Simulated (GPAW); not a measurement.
# Core-hole calculation of the Na K edge in Na on a Li site in LiC, part 3 of 3

Aim: near-edge spectra at the defect, next to it and farther off in Na on a Li site in LiC.

GPAW 26.7.0; X-ray absorption from dipole matrix elements to empty bands, plane-wave PAW LDA.

So far. Step 5 (Spectrum with XCH, Na atom 13): Main maxima below 24 eV (height): 0.6 eV (0.75), 4.2 eV (1.22), 7.9 eV (1.31) and 12.8 eV (1.62). A K edge sees empty p states on the absorber. Step 5 (Spectrum with XCH, Na atom 13): The total-energy difference is 1076.02 eV. One term is added: -11.92 eV, since the hole is spin-paired here and a spin-polarised one costs that much less in the free atom (computed apart). The photon energy is then 1064.10 eV. The tabulated edge of the element is 1070.8 eV.

## 7. Spectrum with XCH, C atom 6

The holes are 6.6 Å apart. The excited electron is kept in the cell, where it fills the lowest empty states and screens the hole. After the field has converged, empty bands are computed with the density fixed and the dipole matrix elements are summed.

The absorber has 1 C at 1.25 Å, 3 Li at 2.20 to 2.26 Å, 1 Na at 2.40 Å and 2 Li at 2.54 Å (7-fold; 2.4 Å from the defect atom).

Contents of xas.py:

```python
import numpy as np
from ase import Atoms
from ase.parallel import parprint, paropen
from gpaw import GPAW, PW, FermiDirac, Mixer, MixerDif, setup_paths
from gpaw.test import gen
setup_paths.insert(0, '.')
gen('C', name='fch1s', xcname='LDA', corehole=(1, 0, 1), write_xml=True)
from gpaw.mpi import world
world.barrier()

atoms = Atoms('C12NaLi11',
    cell=[[-5.478, 2.4156, 2.7172],
     [-5.478, -2.4156, -2.7172],
     [0, -4.8312, 5.4344]],
    scaled_positions=[[0.4358749, 0.5646642, 0.5644764],
     [0.5871547, 0.7302418, 0.0588907],
     [0.7593402, 0.9072958, 0.5633475],
     [0.9354428, 0.0785679, 0.0593204],
     [0.1014347, 0.2298281, 0.564537],
     [0.2954089, 0.3702671, 0.0780852],
     [0.0624883, 0.9481863, 0.928771],
     [0.2307827, 0.0976039, 0.4362302],
     [0.39607, 0.2695967, 0.9263765],
     [0.5680136, 0.4359049, 0.435833],
     [0.7175991, 0.6029907, 0.9285305],
     [0.910384, 0.7557416, 0.4618682],
     [0.9637287, 0.7018084, 0.1308997],
     [0.1343706, 0.869293, 0.629854],
     [0.2946563, 0.0363237, 0.1322289],
     [0.4624147, 0.2040147, 0.6295106],
     [0.6289252, 0.3713697, 0.132331],
     [0.7967026, 0.5314718, 0.6295109],
     [0.36913, 0.6298519, 0.8634583],
     [0.5289513, 0.7967407, 0.3723232],
     [0.6982349, 0.9678294, 0.8650407],
     [0.8694173, 0.1374751, 0.372325],
     [0.0357839, 0.296438, 0.8635788],
     [0.2107169, 0.4549815, 0.3779518]],
    pbc=True)
atoms.calc = calc = GPAW(legacy_gpaw=True, mode=PW(450, force_complex_dtype=True), xc='LDA', setups={5: 'fch1s'},
    kpts={'size': (2, 2, 2), 'gamma': True}, occupations=FermiDirac(0.04),
    charge=-1, mixer=Mixer(0.1, 5, 50), maxiter=150,
    convergence={'density': 0.0001, 'eigenstates': 1e-6}, txt='scf.txt')
energy = atoms.get_potential_energy() + calc.get_reference_energy()
ef = calc.get_fermi_level()
out = dict(energy=energy, fermi=ef, forces=atoms.get_forces().tolist())
parprint(f'all-electron energy {energy:.4f} eV, Fermi level {ef:.4f} eV')
ev = np.array([[calc.get_eigenvalues(k, s) for k in range(len(calc.get_ibz_k_points()))] for s in range(calc.get_number_of_spins())])
out['homo'], out['lumo'], out['counts'] = ev[ev < ef].max(), ev[ev > ef].min(), sorted(set((ev < ef).sum((0, 2)).tolist()))
out['filled'] = (ev[:, 0] < ef).sum(1).tolist()

from ase.units import Ha
from gpaw.xas import dipole_matrix_elements
nb = int(calc.get_number_of_electrons() / 2) + 135
top, nb = nb, nb + 8 + nb // 12
nscf = calc.fixed_density(kpts={'size': (3, 3, 2), 'gamma': True}, nbands=nb,
    convergence={'bands': top, 'eigenstates': 5e-3}, maxiter=60, txt='nscf.txt')
cell = atoms.cell.array
ops = [cell.T @ U.T @ np.linalg.inv(cell.T) for U in nscf.wfs.kd.symmetry.op_scc]
filled = [33]  # bands filled in the ground state, by spin
E = np.arange(-6, 28, 0.1)
fwhm = np.interp(E, [4, 25], [0.9, 3.5])
Y, X, zero, highest = 0, 0, 1e9, 1e9
for spin in range(nscf.get_number_of_spins()):
    wfs = nscf.wfs
    mine = wfs.bd.get_slice()  # this rank's bands
    A = dipole_matrix_elements(wfs.setups[5])
    eps = np.zeros((wfs.kd.nibzkpts, nb))
    d = np.zeros((3, A.shape[1], wfs.kd.nibzkpts, nb), complex)
    for kpt in wfs.kpt_u:
        if kpt.s == spin and 5 in kpt.P_ani:
            eps[kpt.k, mine] = kpt.eps_n * Ha
            d[:, :, kpt.k, mine] = (kpt.weight * wfs.nspins / 2) ** 0.5 * np.inner(A, kpt.P_ani[5])
    world.sum(eps)
    world.sum(d)
    T = np.einsum('amkn,bmkn->abkn', d, d.conj()).real
    T = sum(np.einsum('ai,ijkn,bj->abkn', R, T, R) for R in ops) / len(ops)
    empty = np.ones_like(eps, bool) & (np.arange(nb) >= filled[spin])
    zero, highest = min(zero, eps[empty].min()), min(highest, eps[:, top - 1].min())
    lines = [(eps, T, empty)] if spin == 0 else lines + [(eps, T, empty)]
for eps, T, empty in lines:
    f = np.einsum('aakn->akn', T).reshape(3, -1)
    x = eps.ravel() - zero
    w = np.interp(x, E, fwhm) / 2.35482
    g = np.exp(-0.5 * ((E[:, None] - x) / w) ** 2) / (w * (2 * np.pi) ** 0.5)
    Y = Y + (f * empty.ravel()) @ g.T
    X = X + (f * ~empty.ravel()) @ g.T
out.update(E=E.round(2).tolist(), xas=Y.tolist(), xes=X.tolist(), zero=zero, valid=highest - zero, nk=len(eps), nb=nb)
for i in range(0, len(E), 10):
    parprint(f'{E[i]:7.2f}', *(f'{v:10.3e}' for v in Y[:, i]))
import json
with paropen('out.json', 'w') as f:
    json.dump(out, f)
```

Run with:

```
$ OMP_NUM_THREADS=1 mpirun -n 4 gpaw python xas.py
```

Numbers of over 12 decimals in the logs are rounded to 6 here.

Log:

```text
Input parameters:
  charge: -1
  convergence: {density: 0.0001,
                eigenstates: 1e-06}
  kpts: {gamma: True,
         size: (2, 2, 2)}
  maxiter: 150
  mixer: {backend: pulay,
          beta: 0.1,
          method: separate,
          nmaxold: 5,
          weight: 50}
  mode: {ecut: 450.000000,
         force_complex_dtype: True,
         name: pw}
  occupations: {fixmagmom: False,
[...]
*p    :     0.211676
*d    :     0.000000
--------------------------------

Diagonalizing with gridspacing h=0.050

state   all-electron     PAW
-------------------------------
2s:      -1.088966    -1.089850
2p:      -0.788324    -0.789871
*d:                   -0.068511
*f:                   -0.014334
-------------------------------
all-electron energy -18675.7338 eV, Fermi level 3.1665 eV
[...]
26.00  1.511e-04  1.699e-04  1.378e-04
  27.00  1.349e-04  1.527e-04  1.414e-04
[key lines of the parts left out:]
Converged after 17 iterations.
Dipole moment: (-3.013653, 1.178816, -2.438391) |e|*Ang
Free energy:   -157.204907
Fermi level: 3.16646
```

It took 89 s on 4 MPI ranks of Arm Neoverse V1, shared host; peak memory 0.4 GiB.

The C K spectrum, C atom 6, excited-electron core hole (neutral cell) (energy from the bottom of the conduction band, which holds the excited electron; intensity scaled to a mean of 1 over the first 20 eV):

```tsv
E (eV)	isotropic	ε ∥ x	ε ∥ y	ε ∥ z
-2.0	0.00	0.00	0.00	0.00
-0.5	0.80	1.17	0.09	1.15
1.0	1.92	2.23	0.19	3.33
2.5	0.99	2.05	0.18	0.75
4.0	0.67	0.89	0.33	0.77
5.5	0.59	0.77	0.57	0.42
7.0	0.85	0.94	0.52	1.09
8.5	1.23	1.78	0.95	0.96
10.0	0.86	0.79	0.56	1.23
11.5	0.80	0.84	0.39	1.17
13.0	0.57	0.50	0.57	0.64
14.5	0.62	0.31	1.05	0.51
16.0	0.87	0.45	1.60	0.55
17.5	1.07	0.60	1.99	0.63
19.0	1.00	0.57	1.68	0.74
20.5	0.87	0.57	1.36	0.67
22.0	0.77	0.64	1.13	0.53
23.5	0.72	0.71	0.93	0.53
25.0	0.67	0.68	0.76	0.55
```

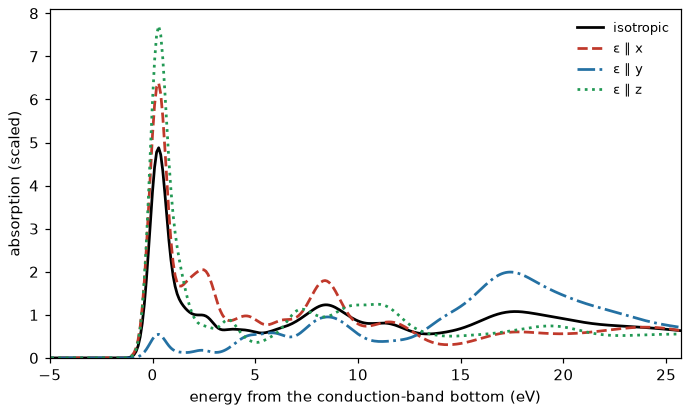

The C K edge, C atom 6, excited-electron core hole (neutral cell): main maxima at 0.3, 8.4 and 17.7 eV.

Main maxima below 24 eV (height): 0.3 eV (4.88), 8.4 eV (1.23) and 17.7 eV (1.08). 

The total-energy difference is 286.76 eV. One term is added: -6.67 eV, since the hole is spin-paired here and a spin-polarised one costs that much less in the free atom (computed apart). The photon energy is then 280.09 eV. The functional leaves an error in such absolute values: in the free atom LDA prices this hole 2.9 eV below PBE (computed apart), and PBE is itself good to a few eV.

## 8. Spectrum with XCH, C atom 1

The holes are 6.6 Å apart. The excited electron is kept in the cell, where it fills the lowest empty states and screens the hole. After the field has converged, empty bands are computed with the density fixed and the dipole matrix elements are summed.

The absorber has 1 C at 1.25 Å, 2 Li at 2.17 to 2.20 Å and 4 Li at 2.35 to 2.39 Å (7-fold; 4.5 Å from the defect atom).

xas.py: that of step 7 with these lines changed.

```diff
@@ -39,3 +39,3 @@
     pbc=True)
-atoms.calc = calc = GPAW(legacy_gpaw=True, mode=PW(450, force_complex_dtype=True), xc='LDA', setups={5: 'fch1s'},
+atoms.calc = calc = GPAW(legacy_gpaw=True, mode=PW(450, force_complex_dtype=True), xc='LDA', setups={0: 'fch1s'},
     kpts={'size': (2, 2, 2), 'gamma': True}, occupations=FermiDirac(0.04),
@@ -66,3 +66,3 @@
     mine = wfs.bd.get_slice()  # this rank's bands
-    A = dipole_matrix_elements(wfs.setups[5])
+    A = dipole_matrix_elements(wfs.setups[0])
     eps = np.zeros((wfs.kd.nibzkpts, nb))
@@ -70,5 +70,5 @@
     for kpt in wfs.kpt_u:
-        if kpt.s == spin and 5 in kpt.P_ani:
+        if kpt.s == spin and 0 in kpt.P_ani:
             eps[kpt.k, mine] = kpt.eps_n * Ha
-            d[:, :, kpt.k, mine] = (kpt.weight * wfs.nspins / 2) ** 0.5 * np.inner(A, kpt.P_ani[5])
+            d[:, :, kpt.k, mine] = (kpt.weight * wfs.nspins / 2) ** 0.5 * np.inner(A, kpt.P_ani[0])
     world.sum(eps)
```

Log:

```text
Input parameters:
  charge: -1
  convergence: {density: 0.0001,
                eigenstates: 1e-06}
  kpts: {gamma: True,
         size: (2, 2, 2)}
  maxiter: 150
  mixer: {backend: pulay,
          beta: 0.1,
          method: separate,
          nmaxold: 5,
          weight: 50}
  mode: {ecut: 450.000000,
         force_complex_dtype: True,
         name: pw}
  occupations: {fixmagmom: False,
[...]
*p    :     0.211676
*d    :     0.000000
--------------------------------

Diagonalizing with gridspacing h=0.050

state   all-electron     PAW
-------------------------------
2s:      -1.088966    -1.089850
2p:      -0.788324    -0.789871
*d:                   -0.068511
*f:                   -0.014334
-------------------------------
all-electron energy -18675.7070 eV, Fermi level 3.1214 eV
[...]
26.00  1.541e-04  1.782e-04  1.376e-04
  27.00  1.422e-04  1.662e-04  1.554e-04
[key lines of the parts left out:]
Converged after 16 iterations.
Dipole moment: (-3.411024, 1.332060, -2.691774) |e|*Ang
Free energy:   -157.174388
Fermi level: 3.12138
```

Elapsed: 88 s, on 4 MPI ranks; peak memory 0.4 GiB.

The C K spectrum, C atom 1, excited-electron core hole (neutral cell) (energy from the bottom of the conduction band, which holds the excited electron; intensity scaled to a mean of 1 over the first 20 eV):

```tsv
E (eV)	isotropic	ε ∥ x	ε ∥ y	ε ∥ z
-2.0	0.00	0.00	0.00	0.00
-0.5	0.74	1.05	0.00	1.16
1.0	1.79	2.43	0.11	2.83
2.5	1.18	2.04	0.22	1.28
4.0	0.58	0.99	0.20	0.54
5.5	0.54	0.77	0.53	0.34
7.0	0.83	1.04	0.60	0.85
8.5	1.30	1.65	1.01	1.23
10.0	0.94	0.92	0.52	1.39
11.5	1.01	0.90	0.46	1.68
13.0	0.71	0.43	0.90	0.81
14.5	0.61	0.27	1.16	0.39
16.0	0.75	0.37	1.51	0.36
17.5	0.91	0.54	1.75	0.42
19.0	0.85	0.59	1.49	0.48
20.5	0.77	0.56	1.31	0.44
22.0	0.72	0.59	1.20	0.39
23.5	0.68	0.68	0.94	0.43
25.0	0.65	0.68	0.77	0.50
```

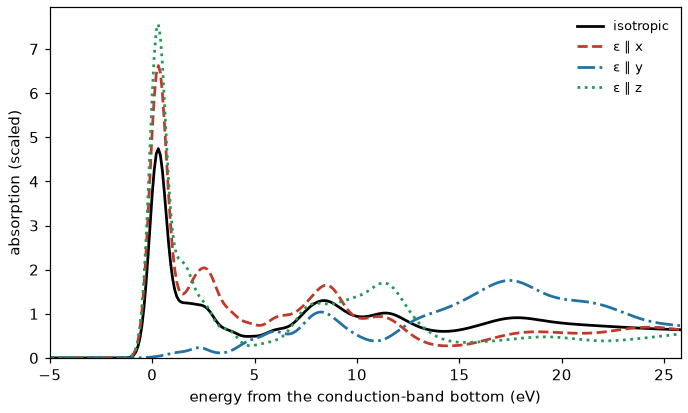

The C K edge, C atom 1, excited-electron core hole (neutral cell): main maxima at 0.3, 8.4 and 17.8 eV.

Main maxima below 24 eV (height): 0.3 eV (4.74), 8.4 eV (1.30) and 17.8 eV (0.91). 

The total-energy difference is 286.78 eV. With the free-atom term of -6.67 eV for this edge, the photon energy is 280.11 eV.

## 9. The sites side by side

```tsv
atom	surroundings	onset shift (eV)	energy of the highest intensity below 16 eV
6	1 C at 1.25 Å, 3 Li at 2.20 to 2.26 Å, 1 Na at 2.40 Å and 2 Li at 2.54 Å (7-fold; 2.4 Å from the defect atom)	+0.00	0.3
1	1 C at 1.25 Å, 2 Li at 2.17 to 2.20 Å and 4 Li at 2.35 to 2.39 Å (7-fold; 4.5 Å from the defect atom)	+0.03	0.3
```

On one energy scale, from the first site's zero:

```tsv
E (eV)	atom 6	atom 1
-2.0	0.00	0.00
-1.0	0.04	0.03
0.0	3.86	3.52
1.0	1.92	1.89
2.0	1.01	1.23
3.0	0.78	0.94
4.0	0.67	0.58
5.0	0.60	0.49
6.0	0.66	0.63
7.0	0.85	0.82
8.0	1.17	1.24
9.0	1.14	1.20
10.0	0.86	0.95
11.0	0.81	0.99
12.0	0.73	0.95
13.0	0.57	0.72
14.0	0.58	0.61
15.0	0.68	0.63
16.0	0.87	0.74
17.0	1.04	0.87
18.0	1.07	0.91
19.0	1.00	0.86
20.0	0.91	0.79
21.0	0.83	0.75
22.0	0.77	0.72
23.0	0.74	0.70
24.0	0.71	0.67
25.0	0.67	0.65
```

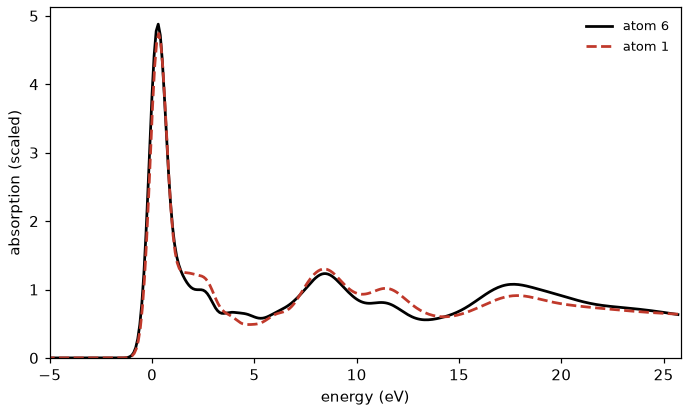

The sites' spectra.

## 10. What came out

| Property | Result |
| --- | --- |
| absorber and edge | Na K, atom 13 of the ground-state input (counted from 1) |
| surroundings | 2 C at 2.39 Å, 2 C at 2.49 Å, 2 C at 2.50 Å and 1 Li at 2.68 Å (7-fold; the defect atom itself) |
| highest intensity below 16 eV | 12.8 eV above the zero, height 1.62 |
| photon energy of the zero, with the added terms | 1064.1 eV (raw 1076.0 eV; LDA puts this hole about 6 eV below PBE, itself good to a few eV) |

**Reading.** The Na K edge of atom 13, with 2 C at 2.39 Å, 2 C at 2.49 Å, 2 C at 2.50 Å and 1 Li at 2.68 Å (7-fold; the defect atom itself), has its highest intensity of the first 16 eV at 12.8 eV above the zero, near 1077 eV in photon energy (LDA puts this hole about 6 eV below PBE, itself good to a few eV), 1.6 times the mean level of the first 20 eV (Gaussian full width 0.9 eV up to 4 eV, rising linearly to 3.5 eV at 25 eV). The C K spectra of the 2 sites differ in shape by up to 10 % r.m.s. after the best shift, and their zeros spread over 0.03 eV. At the Na K edge of atom 13 polarisation matters most near 3.8 eV, where the curves differ by 2.0 on this scale. In so small a cell the defects form an ordered array, and no site is far from one. The mesh is coarse (0.44 Å⁻¹ between points), so small maxima may be mesh ripples.

[Banner, clock and machine lines of the logs are left out without a mark of their own.]

[Logs are printed without paths, hosts, clocks, repeated set-up lines and the standing remarks that a program may print on its own settings, such as how far it seeks lower states.]

[Hosts, paths, dates, database ids (printed as entryN), source tags and the programs' standing remarks are cut or masked in the printed files.]

[Lists of maxima count a maximum above −3 eV only where it reaches 4 % of the highest in the window and stands out from its surroundings by 2 % of it (1.5 % where it reaches 55 %); shoulders and weaker maxima are passed over, and of the rest the first, up to two pre-edge ones and the few strongest are named.]
